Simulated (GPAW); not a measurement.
# Band structure of NbP

NbP, tetragonal, space group I4₁md (No. 109), with a = 3.350 Å and c = 11.480 Å. These bands were computed with PBE in GPAW (a plane-wave cutoff of 420 eV and 10 × 10 × 10 k-points). Dots are the computed points. Zero is the Fermi level.

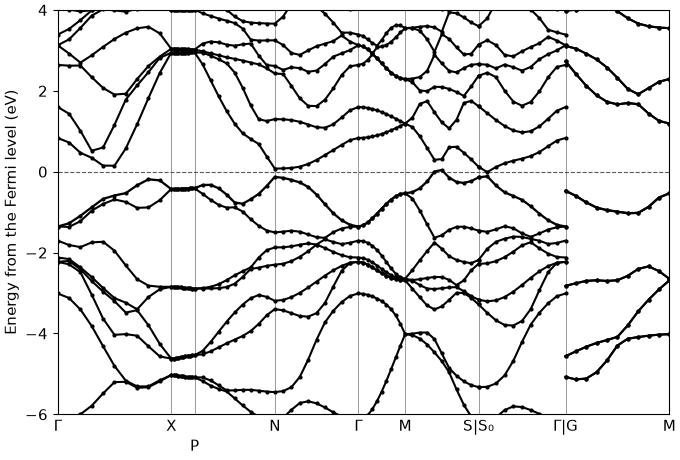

One band crosses the Fermi level on these lines, so there is no gap. It runs from −1.36 eV at Γ to 0.04 eV between M and S (about 50 % of the way from M).

Measured cost: 3 min on 4 MPI ranks of Arm Neoverse V2, shared host (GPAW, SCF and bands, PBE, NbP, 4 atoms, k-mesh 10×10×10, cutoff 420 eV, dense mesh 16×16×16).
